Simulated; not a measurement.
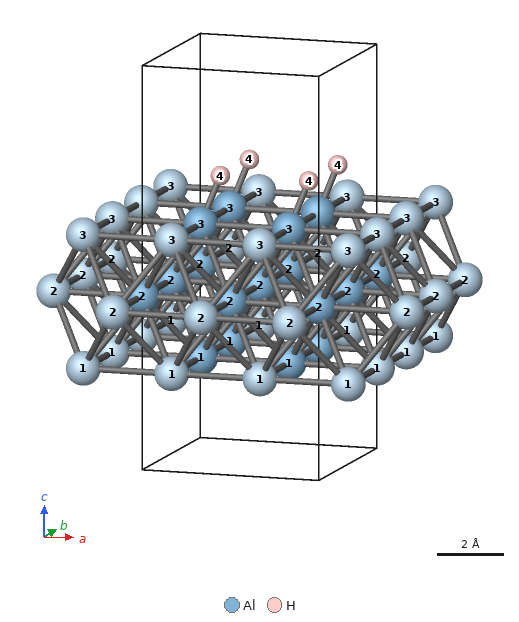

Figure 1. The structure as given in the input (ball-and-stick view of the 2 × 2 repeat of the cell, with the vacuum cut short, seen slightly off an axis; neighbours outside the cell are drawn fainter; atoms are numbered from 1 in the order of the input). An atom can appear more than once, as a periodic image.

## Geometry relaxation of Al$_{3}$H

System: Al$_{3}$H (slab, 4 atoms in the cell).
Method: DFT PBE, scalar-relativistic, plane waves, PAW, PAW set soft_1, no spin polarisation.

The structure derives from an entry of the Crystallography Open Database. The input holds or restrains some coordinates. Forces given for the steps count only the free coordinates. Figures and captions count atoms from 1; the log counts them from 0 in places.

The input
```yaml
crystal:
  lattice:
    - [2.8567582918, 0.0, 0.0]
    - [0.0, 2.8567582918, 0.0]
    - [0.0, 0.0, 19.6746954317]
  atoms:
    - { symbol: Al, position: [0.5, 0.5, 0.2033068321] }
    - { symbol: Al, position: [0.0, 0.0, 0.3092728609] }
    - { symbol: Al, position: [0.5, 0.5, 0.4154928578] }
    - { symbol: H, position: [0.6666666667, 0.6666666667, 0.4892122177] }
basis:
  ecutwfc: 420
kpoints:
  mp_grid: { grid: [9, 9, 1] }
hamiltonian:
  xc: pbe
  pseudopotentials: { kind: paw, paw: { folder: soft_1 } }
scf:
  occupations: { method: gaussian, width: 0.1 }
output:
  forces: true
  eigenvalues: true
relax:
  adjacent_minimum: "off"
  f_tol: 0.025
  max_steps: 16
  constraints: [{ sites: [0, 1, 2] }, { sites: [3], fix: xy }]
efield:
  axis: 3
  dipole_correction: true
  ramp_width: 0.04
```

Run on 1 thread of Arm Neoverse V1, 24 GiB of memory available, shared host.

Launch command:
```bash
dft run input.yaml --threads 1 --pin off --max-ram 3072MiB --backend cpu --events-out ev --progress --plain --runs-dir out
```

What the program printed
```
Engine: dft, aarch64-unknown-linux-gnu
Pseudopotentials: kind: paw
Pseudopotential: Al, paw, valence charge 3, recommended cutoff 420 eV (normal), [file]
Pseudopotential: H, paw, valence charge 1, recommended cutoff 420 eV (normal), [file]
Functional definition: PBE
  parameter kappa = 0.804
  parameter beta = 0.06672455060314922
  exchange = pbe_x(kappa = kappa, mu = beta*pi^2/3)
  correlation = pbe_c(beta = beta)
Crystal: 4 atoms, lattice volume = 160.567 Å³
Basis set: ecut = 420 eV, 3149 PW (Γ), exchange–correlation on 40×40×270 points (8 copies of the dense FFT grid, shifted against one another)
Bands: 9, of which v1, the nominal top of the filled ones, is band 5 counted from 1 (4 counted from 0)
Symmetry: 2 space group operations
Space group: Cm (ITA 8), of the structure as read, at distance tolerance 5.4e-5 Å
k-points: 25 of 81 (time reversal used)
Non-local potential: Al, projectors of the file, l = 0: 2, l = 1: 2, l = 2: 1
Non-local potential: H, projectors of the file, l = 0: 2, l = 1: 1
PAW form: soft (Blöchl's): semilocal exchange-correlation on the pseudo side does not see the compensation charge
PAW one-centre angular grid: Al, 110 points (default); XC on 64 Gauss nodes
PAW one-centre angular grid: H, 110 points (default); XC on 64 Gauss nodes
Initial density: superposition of atomic densities (neutral atoms: chi_scale 0, normalization atom)
Initial wavefunctions: pseudopotential atomic-orbital guess
Functional: x = pbe(κ = 0.804, μ = 0.2195149727645171), c = pbe(β = 0.06672455060314922)
SCF iter   1: F=—  HF=-1627.692054 eV  |F-HF|=—  |Δ(HF+E_count)|=         —  Δρ=2.87e-2  dr2=2.85e0  ethr=3.10e-3  p=-0.000 e·Å  D=-2.59e-6 V/Å  ΔV_dip=0.00 eV  dr2_dipole=6.77e-1  V_vac-E_F(+/−)=6.44/6.44 eV  ⟨swp⟩=8.1  Hψ=2205  notcnv=0
efield: sawtooth ramp at fractional position 0.8263 (placed from the atoms, in the widest stretch of the axis that holds none; the zero of the levels goes with the place), width 0.0400; the density the first Hamiltonian is built on has a dipole p = -0.000 e·Å; the dipole correction subtracts the counter field D = -2.59e-6 V/Å, which shifts the + side's vacuum level by +0.00 eV against the − side's; the planar-averaged density in the ramp window peaks in size at 2.2e-6 e/Å³
preconditioner: auto → LDOS  [insulator: Δε(μ)=0.097 eV  Ē_g=7.014 eV  σ=0.100 eV  W_gap=0.50  n_scr=10 (ndim 8)  ℏωp=9.3 eV  f_vac=0.487  D(μ)=1.67/eV (n_scr^D=8)  ε∞_Penn≈2.7  β→1.0]
SCF iter   2: F=—  HF=-1627.253216 eV  |F-HF|=—  |Δ(HF+E_count)|=   4.39e-1  Δρ=1.24e-2  dr2=1.78e0  ethr=3.10e-3  p=-0.121 e·Å  D=-1.36e-1 V/Å  ΔV_dip=2.68 eV  dr2_dipole=9.16e-1  V_vac-E_F(+/−)=5.71/3.03 eV  ⟨swp⟩=3.5  Hψ=714  notcnv=0  defer=4
SCF iter   3: F=—  HF=-1627.119590 eV  |F-HF|=—  |Δ(HF+E_count)|=   1.34e-1  Δρ=3.38e-3  dr2=2.34e-1  ethr=3.10e-3  p=-0.001 e·Å  D=-5.81e-4 V/Å  ΔV_dip=0.01 eV  dr2_dipole=1.38e-1  V_vac-E_F(+/−)=4.63/4.62 eV  ⟨swp⟩=3.1  Hψ=620  notcnv=0  defer=4
SCF iter   4: F=—  HF=-1627.097444 eV  |F-HF|=—  |Δ(HF+E_count)|=   2.21e-2  Δρ=9.73e-4  dr2=1.90e-2  ethr=2.34e-3  p=-0.033 e·Å  D=-3.75e-2 V/Å  ΔV_dip=0.74 eV  dr2_dipole=7.03e-3  V_vac-E_F(+/−)=5.04/4.30 eV  ⟨swp⟩=1.4  Hψ=337  notcnv=0  defer=4
SCF iter   5: F=—  HF=-1627.095133 eV  |F-HF|=—  |Δ(HF+E_count)|=   2.31e-3  Δρ=4.18e-4  dr2=6.34e-4  ethr=1.90e-4  p=-0.042 e·Å  D=-4.71e-2 V/Å  ΔV_dip=0.93 eV  dr2_dipole=5.37e-5  V_vac-E_F(+/−)=5.03/4.10 eV  ⟨swp⟩=2.1  Hψ=304  notcnv=0  defer=4
SCF iter   6: F=—  HF=-1627.095095 eV  |F-HF|=—  |Δ(HF+E_count)|=   3.87e-5  Δρ=8.63e-5  dr2=2.19e-5  ethr=6.34e-6  p=-0.044 e·Å  D=-4.94e-2 V/Å  ΔV_dip=0.97 eV  dr2_dipole=8.60e-6  V_vac-E_F(+/−)=5.05/4.08 eV  ⟨swp⟩=2.3  Hψ=335  notcnv=0  defer=4
SCF iter   7: F=-1627.095102 eV  HF=-1627.095102 eV  |F-HF|=4.16e-7  |Δ(HF+E_count)|=   6.82e-6  Δρ=1.92e-5  dr2=5.74e-7  ethr=1.56e-7  p=-0.044 e·Å  D=-4.91e-2 V/Å  ΔV_dip=0.97 eV  dr2_dipole=8.74e-8  V_vac-E_F(+/−)=5.05/4.08 eV  ⟨swp⟩=11.6  Hψ=1666  notcnv=0
SCF 1 converged in 7 iterations: F = -1627.095102 eV  dr2 = 5.74e-7
  greatest PAW one-centre occupation: 0.482 electrons in one spin orbital (limit 2), on the Al atom at site 0 (counted from 0), in its partial waves of l = 0
relax step   1: F+E_penalty+E_count = -1627.09510195 eV  Δ(F+E_penalty+E_count) = +0.000e0 eV  max|allowed force component| = 1.104e-1 eV/Å  Δτ_max = 0.0000 Å  (7 SCF iters, dr2 threshold 1.56e-5 eV, accepted)
Initial density: handed on by an earlier stage of this run
Initial wavefunctions: those handed on with the density
iter 1 solved again at ethr=1.41e-6 eV; its pass at ethr=3.10e-3 eV (dr2=1.41e-4 eV) is discarded
SCF iter   1: F=—  HF=-1627.095747 eV  |F-HF|=—  |Δ(HF+E_count)|=         —  Δρ=3.43e-4  dr2=1.45e-4  ethr=1.41e-6  p=-0.044 e·Å  D=-4.91e-2 V/Å  ΔV_dip=0.97 eV  dr2_dipole=9.09e-7  V_vac-E_F(+/−)=5.05/4.08 eV  ⟨swp⟩=2.4  Hψ=1122  notcnv=0
efield: sawtooth ramp at fractional position 0.8263 (handed on by an earlier solve), width 0.0400; the density the first Hamiltonian is built on has a dipole p = -0.044 e·Å; the dipole correction subtracts the counter field D = -4.91e-2 V/Å, which shifts the + side's vacuum level by +0.97 eV against the − side's; the planar-averaged density in the ramp window peaks in size at 3.1e-6 e/Å³
preconditioner: auto → LDOS  [insulator: Δε(μ)=0.218 eV  Ē_g=6.706 eV  σ=0.100 eV  W_gap=0.82  n_scr=10 (ndim 8)  ℏωp=9.3 eV  f_vac=0.517  D(μ)=0.73/eV (n_scr^D=4)  ε∞_Penn≈2.9  β→1.0]
SCF iter   2: F=—  HF=-1627.095690 eV  |F-HF|=—  |Δ(HF+E_count)|=   5.72e-5  Δρ=7.47e-5  dr2=2.30e-5  ethr=1.41e-6  p=-0.045 e·Å  D=-5.05e-2 V/Å  ΔV_dip=0.99 eV  dr2_dipole=7.24e-8  V_vac-E_F(+/−)=5.08/4.08 eV  ⟨swp⟩=2.0  Hψ=322  notcnv=0
iter 3 did not close the SCF: its close was put off until two iterations running show no level that it waits for move by more than its bar (scf_convergence_deferred on its scf_iter line)
SCF iter   3: F=-1627.095683 eV  HF=-1627.095683 eV  |F-HF|=2.24e-7  |Δ(HF+E_count)|=   6.60e-6  Δρ=1.23e-5  dr2=4.33e-7  ethr=7.62e-9  p=-0.044 e·Å  D=-4.99e-2 V/Å  ΔV_dip=0.98 eV  dr2_dipole=1.78e-8  V_vac-E_F(+/−)=5.06/4.08 eV  ⟨swp⟩=6.3  Hψ=1522  notcnv=0
SCF iter   4: F=-1627.095683 eV  HF=-1627.095683 eV  |F-HF|=1.21e-7  |Δ(HF+E_count)|=   1.13e-8  Δρ=3.18e-6  dr2=1.11e-7  ethr=4.33e-9  p=-0.044 e·Å  D=-5.00e-2 V/Å  ΔV_dip=0.98 eV  dr2_dipole=3.17e-8  V_vac-E_F(+/−)=5.06/4.08 eV  ⟨swp⟩=3.8  Hψ=1021  notcnv=0
SCF 2 converged in 4 iterations: F = -1627.095683 eV  dr2 = 1.11e-7
relax step   2: F+E_penalty+E_count = -1627.09568299 eV  Δ(F+E_penalty+E_count) = -5.810e-4 eV  max|allowed force component| = 2.167e-2 eV/Å  Δτ_max = 0.0088 Å  (4 SCF iters, dr2 threshold 7.62e-7 eV, accepted)
iter 1 solved again at ethr=1.34e-9 eV; its pass at ethr=3.10e-3 eV (dr2=1.34e-7 eV) is discarded
SCF iter   1: F=—  HF=-1627.095713 eV  |F-HF|=—  |Δ(HF+E_count)|=         —  Δρ=3.50e-6  dr2=1.34e-7  ethr=1.34e-9  p=-0.044 e·Å  D=-5.00e-2 V/Å  ΔV_dip=0.98 eV  dr2_dipole=4.13e-8  V_vac-E_F(+/−)=5.06/4.08 eV  ⟨swp⟩=1.0  Hψ=1050  notcnv=0
efield: sawtooth ramp at fractional position 0.8263 (handed on by an earlier solve), width 0.0400; the density the first Hamiltonian is built on has a dipole p = -0.044 e·Å; the dipole correction subtracts the counter field D = -5.00e-2 V/Å, which shifts the + side's vacuum level by +0.98 eV against the − side's; the planar-averaged density in the ramp window peaks in size at 3.1e-6 e/Å³
preconditioner: auto → LDOS  [insulator: Δε(μ)=0.219 eV  Ē_g=6.707 eV  σ=0.100 eV  W_gap=0.83  n_scr=10 (ndim 8)  ℏωp=9.3 eV  f_vac=0.517  D(μ)=0.73/eV (n_scr^D=4)  ε∞_Penn≈2.9  β→1.0]
SCF iter   2: F=—  HF=-1627.095683 eV  |F-HF|=—  |Δ(HF+E_count)|=   2.94e-5  Δρ=4.36e-6  dr2=4.28e-7  ethr=1.34e-9  p=-0.044 e·Å  D=-4.99e-2 V/Å  ΔV_dip=0.98 eV  dr2_dipole=1.57e-7  V_vac-E_F(+/−)=5.06/4.08 eV  ⟨swp⟩=2.0  Hψ=346  notcnv=0
SCF iter   3: F=-1627.095683 eV  HF=-1627.095683 eV  |F-HF|=2.80e-10  |Δ(HF+E_count)|=   3.60e-8  Δρ=9.79e-7  dr2=1.67e-9  ethr=1.00e-9  p=-0.044 e·Å  D=-4.99e-2 V/Å  ΔV_dip=0.98 eV  dr2_dipole=1.38e-10  V_vac-E_F(+/−)=5.06/4.08 eV  ⟨swp⟩=3.4  Hψ=850  notcnv=0
SCF 3 converged in 3 iterations: F = -1627.095683 eV  dr2 = 1.67e-9
relax step   3: F+E_penalty+E_count = -1627.09568311 eV  Δ(F+E_penalty+E_count) = -1.172e-7 eV  max|allowed force component| = 2.169e-2 eV/Å  Δτ_max = 0.0000 Å  (3 SCF iters, accepted)
```

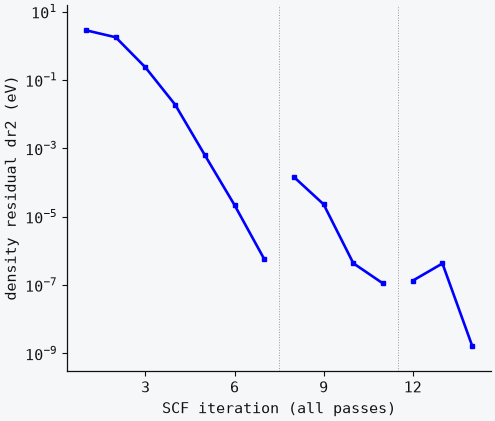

Figure 2. Convergence of the self-consistent field: density residual dr2 against the SCF iteration. The dotted lines part the SCF passes of the relaxation: geometry steps, rejected trials and re-solves on a re-selected basis. The passes take 7, 4 and 3 iterations.

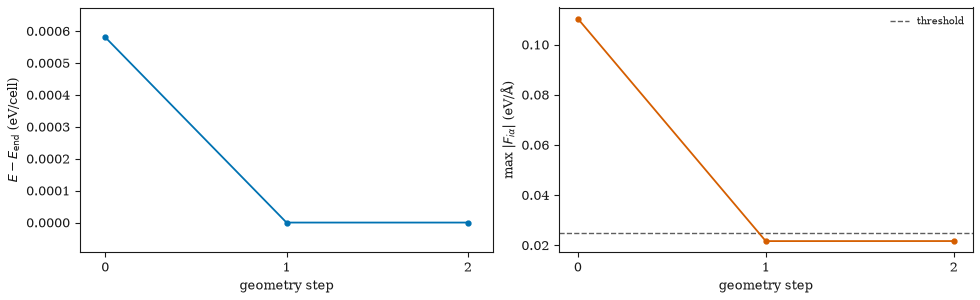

Figure 3. Progress of the restrained relaxation, step by step (the first geometry is step 0 here and step 1 in the log). After 2 geometry steps the energy has fallen by 0.6 meV per cell of the calculation. Largest force component: 0.11 eV/Å at the start, 0.022 eV/Å at the end. The largest move is that of H4, 0.009 Å. Al stays in place. The cell stays as it was. Among the contacts that change: Al3–H4 1.599 → 1.607 Å. (Atoms are counted from 1 in the order of the input.)

```
SCF converged after 3 iterations
Free energy (F): -1627.095683 eV
Harris-Foulkes:  -1627.095683 eV  (|F-HF|=2.80e-10)
Internal energy: -1627.092044 eV  (E = F + TS)
E sigma→0 (E₀):  -1627.093864 eV
Entropy (-TS):   -0.003639 eV (-0.910 meV/atom)
Fermi energy:    -0.534104 eV
Dipole field:    D = -0.049925 V/Å  (p = -0.044300 e·Å, saw-weighted, corrected)
Work function:   Φ+ = 5.0646 eV   Φ− = 4.0823 eV
Levels:          The Fermi level and band energies are counted from a zero that moves with the ramp; work functions are not
--- Per-component energies (eV) ---
  E_band       = -46.989391
  E_kinetic    = 76.333678
  E_local      = -1494.331730  (includes V_loc(G=0)·N_el)
  E_nonlocal   = 30.869024
  E_hartree    = 723.342963
  E_xc         = -119.185010
  E_vxc        = -95.239958  (∫ρ·V_xc dr)
  E_paw        = -1408.668824  (= ΣΔE_a)
  E_vpaw       = -11.122007  (= ΣTr[D̂ρ^β])
  E_aug_tail   = -0.000887  (compensation charges beyond the density's cutoff)
  E_efield     = 0.001106  (sawtooth field / dipole correction)
  E_vefield    = -0.183155  (∫n·V_field dr)
  E_ewald      = 564.547635
  E_smearing   = -0.003639  (= −TS)
  E_closure    = 0.000000  (closes the sum)
  Σ components = -1627.095683   (vs F -1627.095683, Δ=0.00e0)
--- Forces (eV/Å), atoms counted from 1 ---
  atom   1  Al    -0.04914165    -0.04914165    -0.04898758
  atom   2  Al     0.01824747     0.01824747     0.37007369
  atom   3  Al    -0.04766630    -0.04766630    -0.34278063
  atom   4  H      0.07856254     0.07856254     0.02168925
  max |Σ_I F_I| component: 5.28e-6 eV/Å
--- Band table (eV; the first three rows and the last of 25) ---
  k-point 0: bands = ["-10.8967", "-8.9939", "-6.4889", "-3.6765", "0.0651", "2.9110", "3.9237", "4.9254", "5.3965"]
  k-point 1: bands = ["-10.6748", "-8.7790", "-6.2919", "-3.4861", "0.2338", "2.6723", "3.1215", "4.1455", "4.5035"]
  k-point 2: bands = ["-10.0116", "-8.1399", "-5.7178", "-2.9383", "-0.3871", "0.7612", "1.7404", "3.7324", "4.4573"]
  k-point 24: bands = ["-4.1162", "-3.3543", "-2.4713", "-1.6038", "-1.1452", "-0.3529", "0.1847", "0.9526", "1.5236"]
--- Relaxed structure (3 steps of the walk, 3 accepted, 0 SCFs on fresh bases) ---
  F+E_penalty+E_count = -1627.09568311 eV   max|allowed force component| = 2.169e-2 eV/Å
  atoms:
    - { symbol: Al, position: [0.5, 0.5, 0.2033068321] }
    - { symbol: Al, position: [0.0, 0.0, 0.3092728609] }
    - { symbol: Al, position: [0.5, 0.5, 0.41549285780000006] }
    - { symbol: H, position: [0.6666666667, 0.6666666667, 0.48966085347998883] }
```

Trajectory as extended XYZ (Å, eV, eV/Å), 3 frames, from step=1 to step=3
```
4
Lattice="2.8568 0.0000 0.0000 0.0000 2.8568 0.0000 0.0000 0.0000 19.6747" Properties=species:S:1:pos:R:3:forces:R:3 step=1 energy=-1627.09510
Al    1.4284    1.4284    4.0000   -0.0493  -0.0493  -0.0495
Al    0.0000    0.0000    6.0848    0.0185   0.0185   0.3699
Al    1.4284    1.4284    8.1747   -0.0736  -0.0736  -0.4307
H     1.9045    1.9045    9.6251    0.1044   0.1044   0.1104
4
Lattice="2.8568 0.0000 0.0000 0.0000 2.8568 0.0000 0.0000 0.0000 19.6747" Properties=species:S:1:pos:R:3:forces:R:3 step=2 energy=-1627.09568
Al    1.4284    1.4284    4.0000   -0.0491  -0.0491  -0.0491
Al    0.0000    0.0000    6.0848    0.0182   0.0182   0.3700
Al    1.4284    1.4284    8.1747   -0.0477  -0.0477  -0.3428
H     1.9045    1.9045    9.6339    0.0786   0.0786   0.0217
4
Lattice="2.8568 0.0000 0.0000 0.0000 2.8568 0.0000 0.0000 0.0000 19.6747" Properties=species:S:1:pos:R:3:forces:R:3 step=3 energy=-1627.09568
Al    1.4284    1.4284    4.0000   -0.0491  -0.0491  -0.0490
Al    0.0000    0.0000    6.0848    0.0182   0.0182   0.3701
Al    1.4284    1.4284    8.1747   -0.0477  -0.0477  -0.3428
H     1.9045    1.9045    9.6339    0.0786   0.0786   0.0217
```

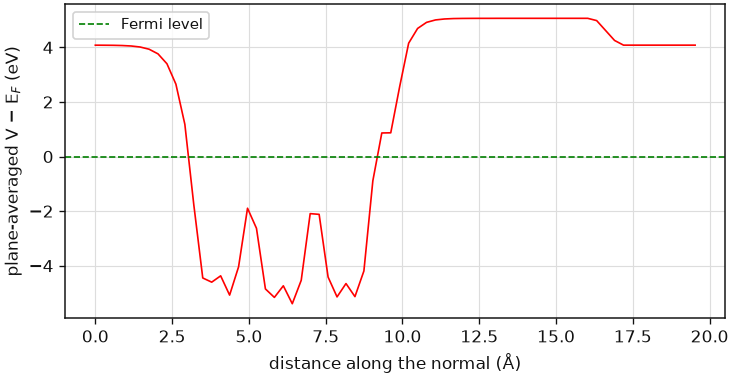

Figure 4. Plane average of the electrostatic potential energy of an electron across the cell, from the Fermi level. The vacuum level lies 5.06 eV above the Fermi level on the upper side and 4.08 eV on the lower.

Key numbers

| quantity | value |
| --- | --- |
| outcome | converged under the restraints of the input |
| electrons treated | 10 |
| free energy | −1627.0957 eV |
| work function, top face | 5.06 eV |
| work function, bottom face | 4.08 eV |
| Fermi energy | −0.534 eV |
| gap on the k-point mesh | none (metallic) |
| final volume | 160.57 Å³ |
| work function (upper face) | 5.06 eV |
| largest force (length of the vector) at the end, held atoms and coordinates included | 0.371 eV/Å |
| wall time | 14 s |
| peak memory | 0.33 GiB |
